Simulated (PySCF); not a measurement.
**Cl2HSi(SH): NMR shifts at several levels of theory**

Aim: compute the NMR shifts of Cl2HSi(SH) (`S[SiH](Cl)Cl`) at several levels, and see how far they spread and what each costs.

Computed with PySCF 2.14.0, with density-fitted response routines of our own, on a single molecule in the gas phase. Atoms are numbered from 0 throughout.

**Experimental background.**

U. Herzog, Habilitationsschrift, TU Bergakademie Freiberg, 2002/2003 reports, for a solution: ²⁹Si shift of Si1 against TMS 1.94 ppm.

The runs below are set against these values where they give the same quantity.

### 1 Starting geometry

6 atoms, charge 0, multiplicity 1; geometry from: GFN2-xTB.

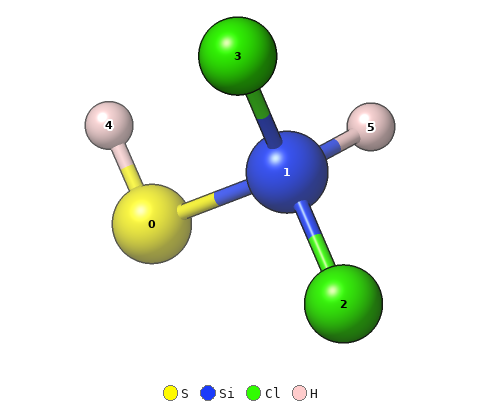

As it starts; sulfur yellow, silicon blue, chlorine green, hydrogen pink, atoms numbered.

### 2 Relaxing the molecule at PBE0-D3(BJ)/def2-SVP

What the job is given:

```
{"job": {"xc": "PBE0", "basis": "def2-SVP", "d3": "d3bj", "grid": 1, "kind": "geom"}, "charge": 0, "multiplicity": 1}
S      1.395100    -0.898720    -0.449550
Si    -0.476910    -0.012210     0.140660
Cl    -1.946480    -1.082800    -0.697160
Cl    -0.553090     1.910150    -0.459810
H      2.156780     0.149100    -0.165030
H     -0.569140    -0.061550     1.587730
```

Standard output:

```text
step   0  E = -1608.35037455  max force = 0.027979
step   1  E = -1608.35331386  max force = 0.010312
step   2  E = -1608.35369047  max force = 0.001244
step   3  E = -1608.35373033  max force = 0.000601
step   4  E = -1608.35376980  max force = 0.001780
step   5  E = -1608.35381888  max force = 0.002653
step   6  E = -1608.35385659  max force = 0.002059
step   7  E = -1608.35387681  max force = 0.000729
step   8  E = -1608.35388364  max force = 0.000394
optimisation converged
```

Wall time 13 s (1 thread, shared host).

Relaxation path:

```
step  energy from step 0 (eV)  largest force component (eV/Å)
   0                   0.0000                          1.4387
   1                  -0.0800                          0.5303
   2                  -0.0902                          0.0640
   3                  -0.0913                          0.0309
   4                  -0.0924                          0.0915
   5                  -0.0937                          0.1364
   6                  -0.0948                          0.1059
   7                  -0.0953                          0.0375
   8                  -0.0955                          0.0203
```

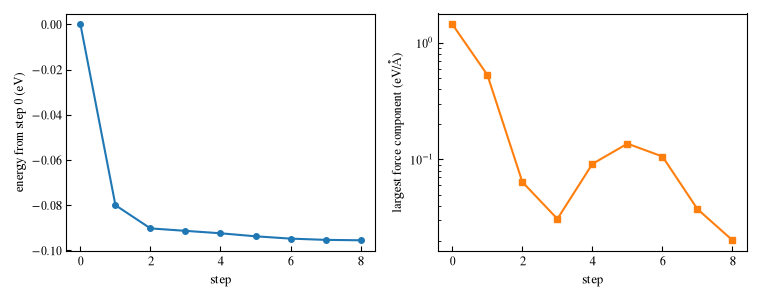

Energy and largest force along the relaxation.

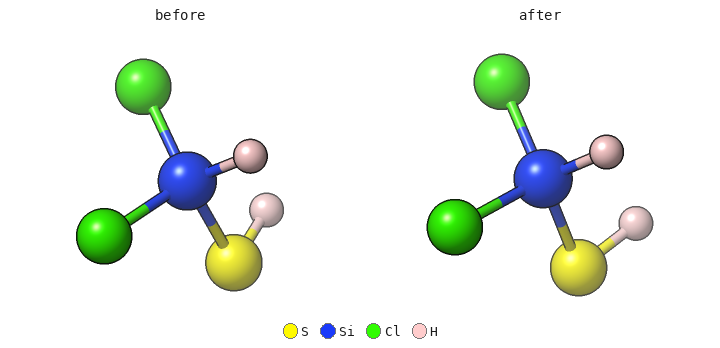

Before and after, at one scale.

Distances of close pairs at the start and the end, largest changes first:

```
   bond  before (Å)  after (Å)  change (Å)
Si1–Cl2       2.002      2.048      +0.046
Si1–Cl3       2.015      2.056      +0.040
 Si1–H5       1.451      1.481      +0.030
 S0–Si1       2.154      2.124      -0.030
  S0–H4       1.326      1.353      +0.027
```

The end geometry stands in the next job.

```
                         at the end point                value
  point group (found at 0.08 Å tolerance)                   C1
rotational constants (GHz, main isotopes)  2.460, 2.307, 1.284
                        dipole moment (D)                 1.78
```

### 3 NMR shieldings: WP04/pcSseg-2

What the job is given:

```
{"job": {"kind": "nmr", "xc": "WP04", "basis": "pcSseg-2", "pop": false}, "charge": 0, "multiplicity": 1}
S      1.294218    -0.961795    -0.624870
Si    -0.425593     0.045540     0.107957
Cl    -2.021604    -0.928094    -0.727812
Cl    -0.452480     2.019943    -0.464049
H      2.150913    -0.187975     0.081008
H     -0.539194     0.016350     1.584606
```

With the program's defaults for keys left out, this is: GIAO WP04/pcSseg-2 NMR shielding, non-relativistic, gas phase.

Standard output:

```text
coarse grid: 7736 points
cycle   1  E = -1624.8929361552  dE =  2.961e-01  |g| = 6.327e-01  |ddm| = 2.090e+00
cycle   2  E = -1624.8334986035  dE =  5.944e-02  |g| = 7.998e-01  |ddm| = 1.240e+00
cycle   3  E = -1624.9723347869  dE = -1.388e-01  |g| = 1.287e-01  |ddm| = 7.706e-01
cycle   4  E = -1624.9763422367  dE = -4.007e-03  |g| = 2.255e-02  |ddm| = 1.258e-01
cycle   5  E = -1624.9764642400  dE = -1.220e-04  |g| = 7.306e-03  |ddm| = 2.560e-02
cycle   6  E = -1624.9764776465  dE = -1.341e-05  |g| = 1.754e-03  |ddm| = 7.428e-03
cycle   7  E = -1624.9764783509  dE = -7.045e-07  |g| = 3.201e-04  |ddm| = 1.573e-03
final grid: 57912 points
cycle   8  E = -1624.9890682372  dE = -3.259e-05  |g| = 3.536e-03  |ddm| = 1.447e-02
cycle   9  E = -1624.9890673371  dE =  9.000e-07  |g| = 3.240e-03  |ddm| = 5.015e-03
cycle  10  E = -1624.9890694442  dE = -2.107e-06  |g| = 1.001e-03  |ddm| = 3.699e-03
cycle  11  E = -1624.9890696881  dE = -2.439e-07  |g| = 1.879e-04  |ddm| = 9.921e-04
cycle  12  E = -1624.9890696961  dE = -8.042e-09  |g| = 4.764e-05  |ddm| = 1.815e-04
cycle  13  E = -1624.9890696967  dE = -5.484e-10  |g| = 1.461e-05  |ddm| = 5.769e-05
converged SCF energy = -1624.9890696967

GIAO shielding tensors (ppm)
atom      isotropic    diamagn.    paramagn.     s11        s22        s33       span
  0 S      584.523    1060.248    -475.725    450.514    562.120    740.935    290.422
  1 Si     310.498     877.366    -566.869    263.111    326.165    342.217     79.106
  2 Cl     848.546    1152.030    -303.485    724.682    816.031   1004.923    280.241
  3 Cl     796.464    1152.457    -355.993    673.501    738.841    977.049    303.548
  4 H       30.814      30.583       0.231     23.720     28.123     40.600     16.880
  5 H       25.823      28.350      -2.526     22.717     23.298     31.455      8.737
```

Wall time 9 s (1 thread, shared host).

Shifts follow as δ = σ(reference) − σ, with reference shieldings (ppm) from runs at the same level and on the same kind of geometry: ¹H TMS 31.61, ²⁹Si TMS 328.0, ³³S CS2 469, ³⁵Cl HCl 900. The references are single molecules in the gas phase. Atoms listed in one row are averaged.

```
   atoms                              environment  σ (ppm)  δ (ppm)  measured
      H5  hydrogen on a silicon bonded to 2 Cl, S    25.82     5.79         –
      H4        hydrogen on a sulfur bonded to Si    30.81     0.80         –
      S0                   sulfur bonded to Si, H      585     -116         –
     Si1             silicon bonded to 2 Cl, S, H    310.5     17.5       1.9
Cl2, Cl3                    chlorine bonded to Si      823       78         –
```

Sources of the measured values: solution; U. Herzog, Habilitationsschrift, TU Bergakademie Freiberg, 2002/2003, against TMS.

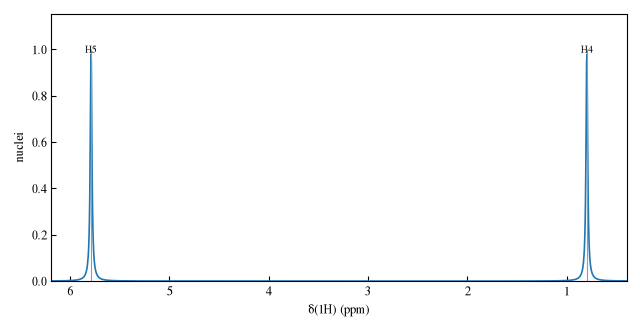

¹H lines at the computed shifts, without couplings. Lines are broadened to a width of 0.02 ppm (Lorentzian).

### 4 NMR shieldings: B97-2/pcSseg-2

Settings changed since step 3:

```diff
@@ -1,2 +1,2 @@
-{"job": {"kind": "nmr", "xc": "WP04", "basis": "pcSseg-2", "pop": false}, "charge": 0, "multiplicity": 1}
+{"job": {"kind": "nmr", "xc": "B97-2", "basis": "pcSseg-2", "pop": false}, "charge": 0, "multiplicity": 1}
 S      1.294218    -0.961795    -0.624870
```

Method: GIAO B97-2/pcSseg-2 NMR shielding, non-relativistic, gas phase.

Standard output:

```text
coarse grid: 7736 points
cycle   1  E = -1609.5687525404  dE =  3.086e-01  |g| = 3.843e-01  |ddm| = 2.024e+00
cycle   2  E = -1609.5452461923  dE =  2.351e-02  |g| = 5.100e-01  |ddm| = 8.260e-01
cycle   3  E = -1609.6087949793  dE = -6.355e-02  |g| = 5.334e-02  |ddm| = 4.766e-01
cycle   4  E = -1609.6093654201  dE = -5.704e-04  |g| = 2.205e-02  |ddm| = 6.124e-02
cycle   5  E = -1609.6094793507  dE = -1.139e-04  |g| = 3.264e-03  |ddm| = 2.095e-02
cycle   6  E = -1609.6094814320  dE = -2.081e-06  |g| = 1.381e-03  |ddm| = 3.650e-03
final grid: 57912 points
cycle   7  E = -1609.6121795181  dE = -4.188e-05  |g| = 9.653e-03  |ddm| = 1.845e-02
cycle   8  E = -1609.6121786778  dE =  8.403e-07  |g| = 7.032e-03  |ddm| = 1.011e-02
cycle   9  E = -1609.6121865794  dE = -7.902e-06  |g| = 1.827e-03  |ddm| = 6.899e-03
cycle  10  E = -1609.6121873897  dE = -8.103e-07  |g| = 3.015e-04  |ddm| = 1.644e-03
cycle  11  E = -1609.6121874128  dE = -2.303e-08  |g| = 4.449e-05  |ddm| = 3.141e-04
cycle  12  E = -1609.6121874132  dE = -4.438e-10  |g| = 1.207e-05  |ddm| = 4.981e-05
converged SCF energy = -1609.6121874132

GIAO shielding tensors (ppm)
atom      isotropic    diamagn.    paramagn.     s11        s22        s33       span
  0 S      631.779    1056.989    -425.210    510.491    611.471    773.374    262.884
  1 Si     330.291     875.069    -544.778    284.415    346.189    360.270     75.855
  2 Cl     857.546    1148.344    -290.798    742.398    838.501    991.740    249.342
  3 Cl     801.344    1148.729    -347.385    689.469    756.797    957.766    268.297
  4 H       30.199      30.047       0.152     22.953     27.188     40.455     17.502
  5 H       25.063      27.596      -2.533     21.912     22.478     30.800      8.887
```

Run time: 8.8 s. Hardware: 1 thread, shared host.

In short: δ S0 -125, Si1 17.3, Cl2 107, H5 6.30, H4 1.16 ppm (means over like atoms).

### 5 Nuclear shieldings: BHandHLYP/pcSseg-2

Settings changed since step 4:

```diff
@@ -1,2 +1,2 @@
-{"job": {"kind": "nmr", "xc": "B97-2", "basis": "pcSseg-2", "pop": false}, "charge": 0, "multiplicity": 1}
+{"job": {"kind": "nmr", "xc": "BHandHLYP", "basis": "pcSseg-2", "pop": false}, "charge": 0, "multiplicity": 1}
 S      1.294218    -0.961795    -0.624870
```

With the program's defaults for keys left out, this is: GIAO BHandHLYP/pcSseg-2 NMR shielding, non-relativistic, gas phase.

Standard output:

```text
coarse grid: 7736 points
cycle   1  E = -1609.4425222797  dE =  3.297e-01  |g| = 4.086e-01  |ddm| = 1.969e+00
cycle   2  E = -1609.4503599398  dE = -7.838e-03  |g| = 4.119e-01  |ddm| = 7.308e-01
cycle   3  E = -1609.4915642005  dE = -4.120e-02  |g| = 3.357e-02  |ddm| = 3.684e-01
cycle   4  E = -1609.4918203100  dE = -2.561e-04  |g| = 1.307e-02  |ddm| = 3.456e-02
cycle   5  E = -1609.4918649654  dE = -4.466e-05  |g| = 3.918e-03  |ddm| = 1.565e-02
cycle   6  E = -1609.4918693435  dE = -4.378e-06  |g| = 5.838e-04  |ddm| = 4.082e-03
final grid: 57912 points
cycle   7  E = -1609.4973448908  dE = -6.769e-06  |g| = 1.458e-03  |ddm| = 6.684e-03
cycle   8  E = -1609.4973450554  dE = -1.646e-07  |g| = 1.193e-03  |ddm| = 2.106e-03
cycle   9  E = -1609.4973453385  dE = -2.831e-07  |g| = 1.257e-04  |ddm| = 1.021e-03
cycle  10  E = -1609.4973453413  dE = -2.798e-09  |g| = 5.583e-05  |ddm| = 1.365e-04
cycle  11  E = -1609.4973453420  dE = -7.485e-10  |g| = 9.305e-06  |ddm| = 5.317e-05
converged SCF energy = -1609.4973453420

GIAO shielding tensors (ppm)
atom      isotropic    diamagn.    paramagn.     s11        s22        s33       span
  0 S      631.138    1056.414    -425.276    501.370    609.614    782.430    281.061
  1 Si     329.592     873.684    -544.092    286.312    343.182    359.281     72.969
  2 Cl     871.422    1148.027    -276.605    757.075    851.202   1005.988    248.913
  3 Cl     818.051    1148.402    -330.350    707.195    771.605    975.354    268.158
  4 H       30.334      30.214       0.120     23.019     27.230     40.753     17.734
  5 H       25.440      27.604      -2.164     22.284     22.795     31.242      8.958
```

It took 8.6 s on 1 thread, shared host.

Key values: δ S0 -131, Si1 16.2, Cl2 91, H5 6.01, H4 1.12 ppm (means over like atoms).

### 6 NMR shieldings: CAM-B3LYP/pcSseg-2

Settings changed since step 5:

```diff
@@ -1,2 +1,2 @@
-{"job": {"kind": "nmr", "xc": "BHandHLYP", "basis": "pcSseg-2", "pop": false}, "charge": 0, "multiplicity": 1}
+{"job": {"kind": "nmr", "xc": "CAM-B3LYP", "basis": "pcSseg-2", "pop": false}, "charge": 0, "multiplicity": 1}
 S      1.294218    -0.961795    -0.624870
```

With the program's defaults for keys left out, this is: GIAO CAM-B3LYP/pcSseg-2 NMR shielding, non-relativistic, gas phase.

Standard output:

```text
coarse grid: 7736 points
cycle   1  E = -1609.4846237471  dE =  3.065e-01  |g| = 4.430e-01  |ddm| = 1.968e+00
cycle   2  E = -1609.4889243142  dE = -4.301e-03  |g| = 4.768e-01  |ddm| = 8.024e-01
cycle   3  E = -1609.5412023369  dE = -5.228e-02  |g| = 3.266e-02  |ddm| = 3.970e-01
cycle   4  E = -1609.5414242972  dE = -2.220e-04  |g| = 1.251e-02  |ddm| = 3.423e-02
cycle   5  E = -1609.5414659238  dE = -4.163e-05  |g| = 4.031e-03  |ddm| = 1.529e-02
cycle   6  E = -1609.5414706475  dE = -4.724e-06  |g| = 6.004e-04  |ddm| = 4.767e-03
final grid: 57912 points
cycle   7  E = -1609.5496608292  dE = -1.189e-05  |g| = 1.713e-03  |ddm| = 7.990e-03
cycle   8  E = -1609.5496610097  dE = -1.805e-07  |g| = 1.256e-03  |ddm| = 2.176e-03
cycle   9  E = -1609.5496613099  dE = -3.001e-07  |g| = 2.343e-04  |ddm| = 1.137e-03
cycle  10  E = -1609.5496613182  dE = -8.290e-09  |g| = 5.515e-05  |ddm| = 1.763e-04
cycle  11  E = -1609.5496613189  dE = -7.030e-10  |g| = 1.455e-05  |ddm| = 5.594e-05
converged SCF energy = -1609.5496613189

GIAO shielding tensors (ppm)
atom      isotropic    diamagn.    paramagn.     s11        s22        s33       span
  0 S      615.743    1056.714    -440.970    484.493    594.873    767.864    283.371
  1 Si     308.593     874.613    -566.020    261.142    324.784    339.851     78.709
  2 Cl     851.152    1148.127    -296.975    730.429    830.048    992.977    262.548
  3 Cl     794.474    1148.507    -354.033    677.332    746.507    959.583    282.252
  4 H       30.226      30.169       0.058     23.024     27.231     40.423     17.399
  5 H       25.151      27.547      -2.396     22.032     22.560     30.862      8.830
```

Wall time 12 s (1 thread, shared host).

This run: δ S0 -121, Si1 20.4, Cl2 112, H5 6.19, H4 1.11 ppm (means over like atoms).

### 7 NMR shieldings: wB97X-D/pcSseg-2

Settings changed since step 6:

```diff
@@ -1,2 +1,2 @@
-{"job": {"kind": "nmr", "xc": "CAM-B3LYP", "basis": "pcSseg-2", "pop": false}, "charge": 0, "multiplicity": 1}
+{"job": {"kind": "nmr", "xc": "wB97X-D", "basis": "pcSseg-2", "pop": false}, "charge": 0, "multiplicity": 1}
 S      1.294218    -0.961795    -0.624870
```

Level: GIAO wB97X-D/pcSseg-2 NMR shielding, non-relativistic, gas phase.

Standard output:

```text
coarse grid: 7736 points
cycle   1  E = -1609.4046325457  dE =  2.975e-01  |g| = 4.543e-01  |ddm| = 1.975e+00
cycle   2  E = -1609.4224080568  dE = -1.778e-02  |g| = 4.407e-01  |ddm| = 7.859e-01
cycle   3  E = -1609.4663108744  dE = -4.390e-02  |g| = 3.061e-02  |ddm| = 3.522e-01
cycle   4  E = -1609.4665460176  dE = -2.351e-04  |g| = 1.090e-02  |ddm| = 3.526e-02
cycle   5  E = -1609.4665843859  dE = -3.837e-05  |g| = 4.128e-03  |ddm| = 1.593e-02
cycle   6  E = -1609.4665898957  dE = -5.510e-06  |g| = 6.363e-04  |ddm| = 5.619e-03
final grid: 57912 points
cycle   7  E = -1609.4941752883  dE = -1.402e-04  |g| = 5.465e-03  |ddm| = 2.624e-02
cycle   8  E = -1609.4941785726  dE = -3.284e-06  |g| = 3.768e-03  |ddm| = 7.601e-03
cycle   9  E = -1609.4941812576  dE = -2.685e-06  |g| = 6.876e-04  |ddm| = 3.254e-03
cycle  10  E = -1609.4941813467  dE = -8.912e-08  |g| = 1.978e-04  |ddm| = 6.228e-04
cycle  11  E = -1609.4941813577  dE = -1.100e-08  |g| = 5.514e-05  |ddm| = 1.987e-04
cycle  12  E = -1609.4941813593  dE = -1.544e-09  |g| = 1.139e-05  |ddm| = 1.029e-04
cycle  13  E = -1609.4941813594  dE = -9.823e-11  |g| = 3.676e-06  |ddm| = 3.006e-05
converged SCF energy = -1609.4941813594

GIAO shielding tensors (ppm)
atom      isotropic    diamagn.    paramagn.     s11        s22        s33       span
  0 S      631.396    1056.875    -425.479    506.192    610.549    777.445    271.252
  1 Si     321.044     874.963    -553.919    274.743    337.409    350.979     76.236
  2 Cl     858.470    1147.998    -289.528    740.882    840.449    994.080    253.198
  3 Cl     803.165    1148.388    -345.224    689.194    758.565    961.735    272.541
  4 H       30.225      30.040       0.186     22.948     27.155     40.573     17.624
  5 H       25.167      27.594      -2.427     22.045     22.568     30.888      8.843
```

Wall time 12 s (1 thread, shared host).

This run: δ S0 -132, Si1 19.7, Cl2 105, H5 6.19, H4 1.13 ppm (means over like atoms).

### 8 NMR shieldings: LC-wPBE/pcSseg-2

Settings changed since step 7:

```diff
@@ -1,2 +1,2 @@
-{"job": {"kind": "nmr", "xc": "wB97X-D", "basis": "pcSseg-2", "pop": false}, "charge": 0, "multiplicity": 1}
+{"job": {"kind": "nmr", "xc": "LC-wPBE", "basis": "pcSseg-2", "pop": false}, "charge": 0, "multiplicity": 1}
 S      1.294218    -0.961795    -0.624870
```

Method: GIAO LC-wPBE/pcSseg-2 NMR shielding, non-relativistic, gas phase.

Standard output:

```text
coarse grid: 7736 points
cycle   1  E = -1608.9405366650  dE =  2.922e-01  |g| = 4.906e-01  |ddm| = 1.984e+00
cycle   2  E = -1608.9758767635  dE = -3.534e-02  |g| = 4.083e-01  |ddm| = 7.475e-01
cycle   3  E = -1609.0113664837  dE = -3.549e-02  |g| = 3.437e-02  |ddm| = 3.128e-01
cycle   4  E = -1609.0117095465  dE = -3.431e-04  |g| = 1.004e-02  |ddm| = 3.988e-02
cycle   5  E = -1609.0117641038  dE = -5.456e-05  |g| = 3.707e-03  |ddm| = 2.029e-02
cycle   6  E = -1609.0117697147  dE = -5.611e-06  |g| = 8.208e-04  |ddm| = 5.611e-03
final grid: 57912 points
cycle   7  E = -1609.0491765228  dE = -1.042e-04  |g| = 8.588e-03  |ddm| = 1.844e-02
cycle   8  E = -1609.0491790595  dE = -2.537e-06  |g| = 3.706e-03  |ddm| = 3.868e-03
cycle   9  E = -1609.0491798953  dE = -8.358e-07  |g| = 2.970e-04  |ddm| = 1.857e-03
cycle  10  E = -1609.0491799166  dE = -2.132e-08  |g| = 9.366e-05  |ddm| = 3.456e-04
cycle  11  E = -1609.0491799194  dE = -2.819e-09  |g| = 2.598e-05  |ddm| = 1.257e-04
cycle  12  E = -1609.0491799198  dE = -4.011e-10  |g| = 1.023e-05  |ddm| = 5.294e-05
converged SCF energy = -1609.0491799198

GIAO shielding tensors (ppm)
atom      isotropic    diamagn.    paramagn.     s11        s22        s33       span
  0 S      651.390    1056.579    -405.189    522.930    630.539    800.702    277.772
  1 Si     325.426     874.821    -549.395    281.124    341.209    353.946     72.822
  2 Cl     878.017    1147.832    -269.815    766.173    865.181   1002.697    236.523
  3 Cl     828.450    1148.210    -319.761    720.777    790.057    974.515    253.738
  4 H       30.148      30.022       0.126     22.736     26.952     40.757     18.021
  5 H       25.319      27.632      -2.312     22.225     22.688     31.045      8.821
```

Run time: 15 s. Hardware: 1 thread, shared host.

In short: δ S0 -151, Si1 21.2, Cl2 92, H5 6.00, H4 1.17 ppm (means over like atoms).

### 9 NMR shieldings: PBE0/STO-3G

Settings changed since step 8:

```diff
@@ -1,2 +1,2 @@
-{"job": {"kind": "nmr", "xc": "LC-wPBE", "basis": "pcSseg-2", "pop": false}, "charge": 0, "multiplicity": 1}
+{"job": {"kind": "nmr", "xc": "PBE0", "basis": "STO-3G", "pop": true}, "charge": 0, "multiplicity": 1}
 S      1.294218    -0.961795    -0.624870
```

With the program's defaults for keys left out, this is: GIAO PBE0/STO-3G NMR shielding, non-relativistic, gas phase.

Standard output:

```text
coarse grid: 7736 points
cycle   1  E = -1591.0505427789  dE = -5.212e-01  |g| = 4.627e-01  |ddm| = 2.944e+00
cycle   2  E = -1591.0692211000  dE = -1.868e-02  |g| = 4.542e-01  |ddm| = 1.903e+00
cycle   3  E = -1591.1564237123  dE = -8.720e-02  |g| = 1.722e-02  |ddm| = 9.430e-01
cycle   4  E = -1591.1566172191  dE = -1.935e-04  |g| = 4.386e-03  |ddm| = 6.983e-02
cycle   5  E = -1591.1566283951  dE = -1.118e-05  |g| = 1.040e-03  |ddm| = 1.466e-02
cycle   6  E = -1591.1566289195  dE = -5.244e-07  |g| = 7.848e-05  |ddm| = 2.348e-03
final grid: 57912 points
cycle   7  E = -1591.1028486775  dE = -1.781e-06  |g| = 1.307e-03  |ddm| = 7.338e-03
cycle   8  E = -1591.1028490192  dE = -3.417e-07  |g| = 1.006e-03  |ddm| = 5.316e-03
cycle   9  E = -1591.1028495122  dE = -4.930e-07  |g| = 7.534e-05  |ddm| = 2.373e-03
cycle  10  E = -1591.1028495146  dE = -2.455e-09  |g| = 6.622e-06  |ddm| = 1.636e-04
cycle  11  E = -1591.1028495146  dE = -2.274e-11  |g| = 1.526e-06  |ddm| = 2.035e-05
converged SCF energy = -1591.1028495146

GIAO shielding tensors (ppm)
atom      isotropic    diamagn.    paramagn.     s11        s22        s33       span
  0 S      855.537    1042.734    -187.197    731.434    871.832    963.345    231.911
  1 Si     484.133     867.088    -382.955    410.207    508.329    533.863    123.656
  2 Cl    1153.457    1128.888      24.569   1050.014   1168.076   1242.280    192.266
  3 Cl    1137.703    1129.396       8.307   1049.452   1145.480   1218.176    168.725
  4 H       33.330      31.351       1.980     24.856     31.554     43.581     18.724
  5 H       28.621      30.140      -1.519     24.523     25.432     35.909     11.386
```

Run time: 1.3 s. Hardware: 1 thread, shared host.

In short: δ S0 -231, Si1 33.5, Cl2 -120, H5 3.98, H4 -0.73 ppm (means over like atoms).

### 10 Nuclear shieldings: PBE0/6-31G

Settings changed since step 9:

```diff
@@ -1,2 +1,2 @@
-{"job": {"kind": "nmr", "xc": "PBE0", "basis": "STO-3G", "pop": true}, "charge": 0, "multiplicity": 1}
+{"job": {"kind": "nmr", "xc": "PBE0", "basis": "6-31G", "pop": true}, "charge": 0, "multiplicity": 1}
 S      1.294218    -0.961795    -0.624870
```

Method: GIAO PBE0/6-31G NMR shielding, non-relativistic, gas phase.

Standard output:

```text
coarse grid: 7736 points
cycle   1  E = -1608.6218520148  dE =  5.194e-01  |g| = 4.273e-01  |ddm| = 2.488e+00
cycle   2  E = -1608.6079836871  dE =  1.387e-02  |g| = 5.003e-01  |ddm| = 1.817e+00
cycle   3  E = -1608.7013091284  dE = -9.333e-02  |g| = 1.570e-02  |ddm| = 9.614e-01
cycle   4  E = -1608.7014066401  dE = -9.751e-05  |g| = 6.281e-03  |ddm| = 4.448e-02
cycle   5  E = -1608.7014188837  dE = -1.224e-05  |g| = 2.389e-03  |ddm| = 1.510e-02
cycle   6  E = -1608.7014209584  dE = -2.075e-06  |g| = 1.535e-04  |ddm| = 4.654e-03
final grid: 57912 points
cycle   7  E = -1608.6448892964  dE = -3.455e-06  |g| = 3.683e-03  |ddm| = 1.721e-02
cycle   8  E = -1608.6448878445  dE =  1.452e-06  |g| = 4.162e-03  |ddm| = 1.404e-02
cycle   9  E = -1608.6448941709  dE = -6.326e-06  |g| = 1.051e-04  |ddm| = 7.710e-03
cycle  10  E = -1608.6448941745  dE = -3.543e-09  |g| = 3.804e-05  |ddm| = 2.562e-04
cycle  11  E = -1608.6448941750  dE = -5.011e-10  |g| = 5.246e-06  |ddm| = 7.199e-05
converged SCF energy = -1608.6448941750

GIAO shielding tensors (ppm)
atom      isotropic    diamagn.    paramagn.     s11        s22        s33       span
  0 S      669.071    1055.493    -386.421    575.712    661.062    770.440    194.729
  1 Si     364.081     878.291    -514.210    298.559    393.452    400.231    101.672
  2 Cl     900.858    1146.698    -245.840    791.469    922.521    988.584    197.115
  3 Cl     837.211    1147.057    -309.847    730.464    844.304    936.864    206.400
  4 H       31.972      30.101       1.871     24.303     29.447     42.166     17.863
  5 H       26.505      27.560      -1.056     22.660     23.299     33.556     10.896
```

Run time: 2.6 s. Hardware: 1 thread, shared host.

Key values: δ S0 -128, Si1 80.7, Cl2 62, H5 6.11, H4 0.64 ppm (means over like atoms).

(Part 1 of 2 ends here.)
